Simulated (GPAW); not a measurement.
# Optical spectrum of CuI (Marshite), level by level

Settings are changed, step by step, from a base run on CuI (Marshite). The cell comes from an older database entry, whose edges can differ from later determinations, mostly by under a per cent.

Main program and level: GPAW 26.7.0; DFT, PBE, plane-wave PAW (GPAW data sets), scalar-relativistic, RPA, optical limit.

The database entry behind the starting cell differs from later determinations by our own check (about 0.15 % long (mineral sample)), so it need not match the best structure at ambient conditions.

### 1. The starting structure

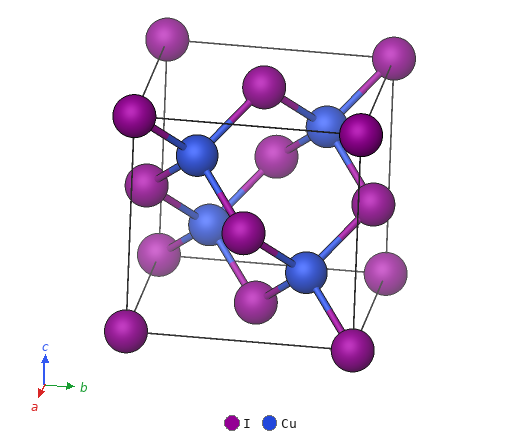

The starting structure, seen slightly off an axis (iodine purple, copper blue). This picture shows the conventional cell, with its axes. Bonds to atoms that aren't drawn are left out. Some periodic images of atoms are drawn too.

### 2. Ground state

First the ground state: is it a metal or has it a gap?

This step: DFT, PBE, plane-wave PAW (GPAW data sets), scalar-relativistic, ground state (GPAW 26.7.0).

gs.py

```python
from ase import Atoms
from ase.dft.bandgap import bandgap
from gpaw import GPAW, PW, FermiDirac

atoms = Atoms(['I', 'Cu'],
              cell=[[0.000000000000, 3.031500000000, 3.031500000000],
                    [3.031500000000, 0.000000000000, 3.031500000000],
                    [3.031500000000, 3.031500000000, 0.000000000000]],
              scaled_positions=[[0.000000000000, 0.000000000000, 0.000000000000],
                                [0.750000000000, 0.750000000000, 0.750000000000]],
              pbc=[True, True, True])
atoms.calc = GPAW(mode=PW(500), xc='PBE', kpts={'size': (6, 6, 6), 'gamma': True},
                  occupations=FermiDirac(0.05), maxiter=150, txt='gs.txt')
print('energy (eV)', atoms.get_potential_energy())
print('Fermi level (eV)', atoms.calc.get_fermi_level())
print('valence electrons', atoms.calc.get_number_of_electrons())
print('gap (eV)', bandgap(atoms.calc, output=None)[0])
print('direct gap (eV)', bandgap(atoms.calc, direct=True, output=None)[0])
atoms.calc.write('gs.gpw')
```

The run is started by

```
OMP_NUM_THREADS=1 python gs.py
```

Numbers of over 12 decimals in the logs are rounded to 6 here.

Output:

```text
__  _  _
 | _ |_)|_||  |
 |__||  | ||/\| - 26.7.0

Versions:
  Python: 3.12.14
  ASE:    3.29.0
  Numpy:  2.5.5
  Scipy:  1.18.1
  Libxc:  7.0.0

Input parameters:
  mode=PW(ecut=500.0),
  kpts=MonkhorstPack(size=(6, 6, 6), gamma=True),
  maxiter=150,
  occupations=Occupations(name='fermi-dirac', width=0.05, fixmagmom=False),
  xc=XC(name='PBE')

Diagonalizing LCAO Hamiltonian
Converting LCAO to pw mode

[...]
|          1 |         0.824 |     2.000 |
|          2 |         0.824 |     2.000 |
[...]
|         11 |         9.359 |     0.000 |
|         12 |         9.359 |     0.000 |

Gap: 1.137 eV
Transition (v -> c):
  (s=0, k=0, n=8, [0.00, 0.00, 0.00]) -> (s=0, k=0, n=9, [0.00, 0.00, 0.00])
No difference between direct/indirect transitions

--- standard output ---
energy (eV) -5.441324
Fermi level (eV) 5.073370
valence electrons 18.0
gap (eV) 1.137254
direct gap (eV) 1.137254
[key lines of the parts left out:]
Converged in 9 steps
Free energy:      -5.441324
dipole moment: (-27.537024, -27.537024, -27.537024)  # |e|*Ang
```

Run time: 7.3 s. Hardware: 1 thread of Arm Neoverse V1, shared host; peak memory 0.14 GiB.

This step gave:

| Property | Result |
| --- | --- |
| energy | -5.441 eV |
| Fermi energy | 5.073 eV |
| gap on the k-mesh | 1.137 eV |
| direct gap on the mesh | 1.137 eV |
| electrons | 18 |

There is a gap, 1.14 eV on this mesh (points off the mesh can give less), so no carriers' term is needed.

### 3. Bands for the response

The response needs many more empty bands than the density does.

This step: DFT, PBE, plane-wave PAW (GPAW data sets), scalar-relativistic, bands at fixed density (GPAW 26.7.0).

nscf.py

```python
from ase.dft.bandgap import bandgap
from gpaw import GPAW, FermiDirac

calc = GPAW('gs.gpw').fixed_density(kpts={'size': (10, 10, 10), 'gamma': True}, nbands=43, convergence={'bands': 37},
                                    occupations=FermiDirac(0.001), txt='nscf.txt')
print('gap (eV)', bandgap(calc, output=None)[0])
print('direct gap (eV)', bandgap(calc, direct=True, output=None)[0])
print('top band over the Fermi level (eV)', min(calc.get_eigenvalues(kpt=k)[36] for k in range(len(calc.get_ibz_k_points()))) - calc.get_fermi_level())
calc.write('full.gpw', mode='all')
```

The run is started by

```
OMP_NUM_THREADS=1 python nscf.py
```

Output:

```text
Diagonalizing LCAO Hamiltonian
Converting LCAO to pw mode
convergence criteria:
- Maximum integral of absolute [eigenst]ate change: 4e-08 eV^2 / valence electron
maximum number of iterations: 150

SCF iterations
|iter     |      energy | eigst |  dens |
|iter:   1||             | +3.58 |       |
|iter:   2||             | +2.09 |       |
|iter:   3||             | +1.15 |       |
[...]
|iter:  16||             | -6.91 |       |
|iter:  17||             | -7.38 |       |
|iter:  18||             | -7.80c|       |
SCF steps: 18
  __  _  _
 | _ |_)|_||  |
 |__||  | ||/\| - 26.7.0

Versions:
  Python: 3.12.14
  ASE:    3.29.0
  Numpy:  2.5.5
  Scipy:  1.18.1
  Libxc:  7.0.0

Input parameters:
  mode=PW(ecut=500.0),
  convergence={'bands': 37},
  gpts=array([24, 24, 24]),
  kpts=MonkhorstPack(size=(10, 10, 10), gamma=True),
  maxiter=150,
  nbands=43,
  occupations=Occupations(name='fermi-dirac', width=0.001, fixmagmom=False),
  parallel={},
  xc=XC(name='PBE')

--- standard output ---
gap (eV) 1.137254
direct gap (eV) 1.137254
top band over the Fermi level (eV) 29.621452
```

It took 89 s on 1 thread; peak memory 0.21 GiB.

### 4. Dielectric function, RPA

Transitions between filled and empty bands, summed over the zone, give the optical response, so mesh, band count and broadening shape it.

The induced potential is part of this response.

This step: DFT, PBE, plane-wave PAW (GPAW data sets), scalar-relativistic, RPA, optical limit (GPAW 26.7.0).

df.py

```python
from gpaw.response.df import DielectricFunction

df = DielectricFunction('full.gpw', frequencies={'type': 'nonlinear', 'domega0': 0.03, 'omega2': 8},
                        ecut=60,
                        eta=0.2,
                        nbands=37,
                        txt='df.txt')
for direction in ['x']:
    df.get_dielectric_function(xc='RPA', direction=direction, filename=f'df_{direction}.csv')
```

The run is started by

```
OMP_NUM_THREADS=1 python df.py
```

Output:

```text
Using integrator: PointIntegrator
NonLinearFrequencyDescriptor(from 0.000 to 49.084 eV, 463 points)
Nonperiodic BCs:  [False False False]
Using integrator: PointIntegrator
NonLinearFrequencyDescriptor(from 0.000 to 49.084 eV, 463 points)
Nonperiodic BCs:  [False False False]

Calculating chi0 body with:
    Ground state adapter containing:
    Number of spins: 1
    Number of kpoints: 1000
    Number of irreducible kpoints: 47
    Number of completely occupied states: 9
    Number of partially occupied states: 9

    Linear response parametrization:
    q_c: [0.0, 0.0, 0.0]
[...]
Calculating chi0 optical extensions with:
    Ground state adapter containing:
    Number of spins: 1
    Number of kpoints: 1000
    Number of irreducible kpoints: 47
    Number of completely occupied states: 9
    Number of partially occupied states: 9

    Linear response parametrization:
    Number of frequency points: 463
    Planewave cutoff: 60.0
    Number of bands: 37
    Number of planewaves: 59
    Broadening (eta): 0.2
Integrating chi0 head and wings.

Symmetries of q_c:
    Direct symmetries (Uq -> q): 24
    Indirect symmetries (TUq -> q): 24
In total 48 allowed symmetries.

47 groups of equivalent kpoints. 95.3% reduction.

Integral kind: spectral function wings
```

Elapsed: 11 s, on 1 thread; peak memory 0.3 GiB.

Read-outs, printed or worked out from the files:

- electronic dielectric constant ε∞, mean over x, y and z (by symmetry where fewer were run): 6.073

The Im ε, E ∥ x has structure finer than the step of the table below, so its rows give means over 1 eV, whole bins alone (the curve runs from 0 to 21.9 eV). Peaks (eV: height): 3.3: 4.19, 4.6: 6.33, 7.3: 6.98.

Sum at mesh points, not converged in k; values under the direct gap are tails of Lorentzian lines. Im ε, E ∥ x against photon energy; means over each step:

| photon energy (eV) | Im ε, E ∥ x |
| --- | --- |
| 1 | 0.444 |
| 2 | 1.47 |
| 3 | 3.37 |
| 4 | 4.74 |
| 5 | 4.69 |
| 6 | 5.23 |
| 7 | 6.42 |
| 8 | 3.37 |
| 9 | 2.90 |
| 10 | 2.60 |
| 11 | 1.58 |
| 12 | 1.21 |
| 13 | 1.01 |
| 14 | 0.818 |
| 15 | 0.724 |
| 16 | 0.611 |
| 17 | 0.550 |
| 18 | 0.561 |
| 19 | 0.414 |
| 20 | 0.357 |
| 21 | 0.362 |

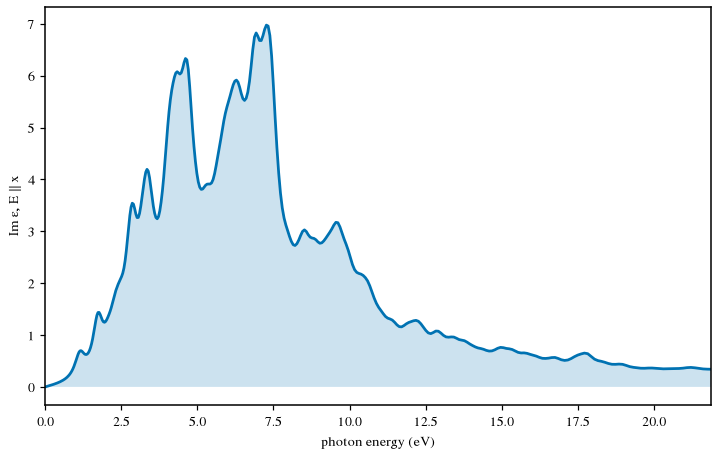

Im ε, E ∥ x, plotted against photon energy.

### 5. ALDA kernel

ALDA on top of RPA lets exchange and correlation respond too.

This step: DFT, PBE, plane-wave PAW (GPAW data sets), scalar-relativistic, linear-response TDDFT with the ALDA kernel, optical limit (GPAW 26.7.0).

Edit df.py of step 4 so:

```diff
@@ -8,2 +8,2 @@
 for direction in ['x']:
-    df.get_dielectric_function(xc='RPA', direction=direction, filename=f'df_{direction}.csv')
+    df.get_dielectric_function(xc='ALDA', direction=direction, filename=f'df_{direction}.csv')
```

The run is started by

```
OMP_NUM_THREADS=1 python df.py
```

Output:

```text
Using integrator: PointIntegrator
NonLinearFrequencyDescriptor(from 0.000 to 49.084 eV, 463 points)
Nonperiodic BCs:  [False False False]
Using integrator: PointIntegrator
NonLinearFrequencyDescriptor(from 0.000 to 49.084 eV, 463 points)
Nonperiodic BCs:  [False False False]

Calculating chi0 body with:
    Ground state adapter containing:
    Number of spins: 1
    Number of kpoints: 1000
    Number of irreducible kpoints: 47
    Number of completely occupied states: 9
    Number of partially occupied states: 9

    Linear response parametrization:
    q_c: [0.0, 0.0, 0.0]
[...]
Calculating chi0 optical extensions with:
    Ground state adapter containing:
    Number of spins: 1
    Number of kpoints: 1000
    Number of irreducible kpoints: 47
    Number of completely occupied states: 9
    Number of partially occupied states: 9

    Linear response parametrization:
    Number of frequency points: 463
    Planewave cutoff: 60.0
    Number of bands: 37
    Number of planewaves: 59
    Broadening (eta): 0.2
Integrating chi0 head and wings.

Symmetries of q_c:
    Direct symmetries (Uq -> q): 24
    Indirect symmetries (TUq -> q): 24
In total 48 allowed symmetries.

47 groups of equivalent kpoints. 95.3% reduction.

Integral kind: spectral function wings
```

Wall time 13 s (1 thread); peak memory 0.69 GiB.

Numbers from this step:

| Item | Value |
| --- | --- |
| electronic dielectric constant ε∞, mean over x, y and z (by symmetry where fewer were run) | 6.315 |

The Im ε has structure finer than the step of the table below, so its rows give means over 1 eV, whole bins alone (the curve runs from 0 to 21.9 eV). Peaks (eV: height): base run 3.3: 4.19, 4.6: 6.33, 7.3: 6.98; ALDA kernel 3.3: 4.40, 4.6: 6.44, 6.9: 7.63.

The runs together. The Im ε by photon energy; means over each step:

| photon energy (eV) | base run | ALDA kernel |
| --- | --- | --- |
| 1 | 0.444 | 0.461 |
| 2 | 1.47 | 1.55 |
| 3 | 3.37 | 3.56 |
| 4 | 4.74 | 4.91 |
| 5 | 4.69 | 4.85 |
| 6 | 5.23 | 5.97 |
| 7 | 6.42 | 6.91 |
| 8 | 3.37 | 3.31 |
| 9 | 2.90 | 3.03 |
| 10 | 2.60 | 2.58 |
| 11 | 1.58 | 1.53 |
| 12 | 1.21 | 1.21 |
| 13 | 1.01 | 1.01 |
| 14 | 0.818 | 0.819 |
| 15 | 0.724 | 0.736 |
| 16 | 0.611 | 0.601 |
| 17 | 0.550 | 0.554 |
| 18 | 0.561 | 0.538 |
| 19 | 0.414 | 0.402 |
| 20 | 0.357 | 0.357 |
| 21 | 0.362 | 0.360 |

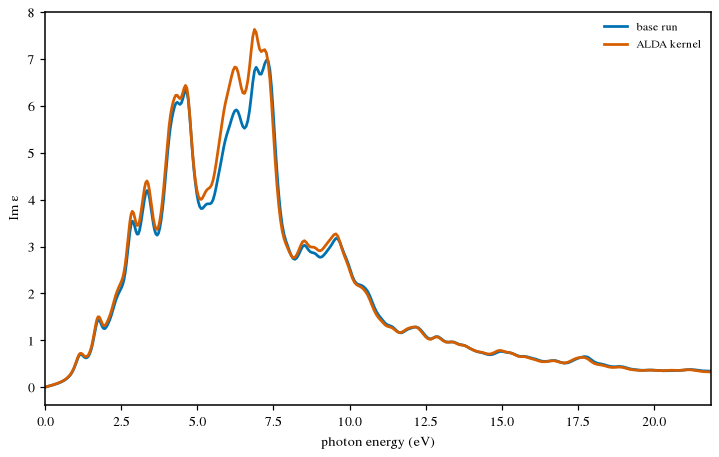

Im ε against photon energy.

ε∞ goes from 6.07 to 6.31, at about the same cost with the bands' step included (this step alone took 13 s, against 11 s).

### 6. What came out

| Quantity | Value |
| --- | --- |
| electronic dielectric constant ε∞, mean over x, y and z (by symmetry where fewer were run) (RPA) | 6.07 |

**Reading.** ε∞ moves in “ALDA kernel” (+4 %). On the mesh the gap is 1.14 eV and the least direct gap 1.14 eV. In the base spectrum excitons and phonon-assisted transitions are missing; PBE gaps are as a rule too small, which pulls the onset down and ε∞ up. Spin-orbit coupling is left out although heavy atoms are present. In this version of GPAW the matrix elements of the optical limit are incomplete, which can lower ε − 1 by up to a tenth where first-row anions or d states rule, and shift it by more in d metals. In the base run the sum runs over mesh points 0.18 Å⁻¹ apart with no interpolation, so peaks are partly noise of the mesh; over so small a direct gap single mesh points weigh heavily, so ε∞, n and their changes from run to run can be far off.

[Machine, clock and banner lines and Python warnings are left out of the logs.]

[Logs are printed without paths, hosts, clocks, repeated set-up lines and the standing remarks that a program may print on its own settings, such as how far it seeks lower states.]

[Hosts, paths, dates, database ids (printed as entryN), source tags and the programs' standing remarks are cut or masked in the printed files.]
